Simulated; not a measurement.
# SnO bilayer: density of states by element and shell

SnO bilayer, a = 3.799 Å in the plane. A PBEsol calculation by the program (a plane-wave cutoff of 420 eV and 8 × 8 × 1 k-points). The curves are smoothed (Gaussian, σ = 0.23 eV). Zero is the top of the valence band.

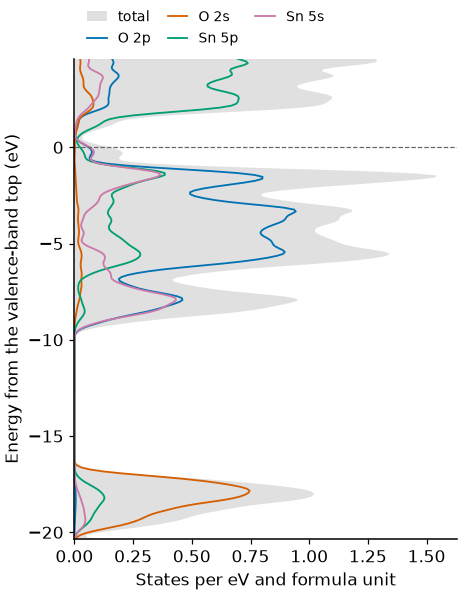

The uppermost 1 eV of the filled states is a mix of Sn 5s (39 %), O 2p (36 %) and Sn 5p (22 %). A gap of 0.6 eV follows; the lowest empty states (up to 1.5 eV above the edge) are mainly Sn 5p (67 %) with O 2p (11 %). The filled states in the plot form two groups, 7.7 eV from each other: 8 electrons per formula unit between −9.2 and 0.0 eV (O 2p leads) and 2 electrons per formula unit between −19.8 and −16.9 eV (O 2s leads).

PBEsol as a rule gives too small a gap.

Measured cost: 37 s on 4 threads of Arm Neoverse V1, shared host (SCF, states at listed k-points, fields at the nuclei and DOS, PBEsol, SnO, 8 atoms, k-mesh 8×8×1, cutoff 420 eV).
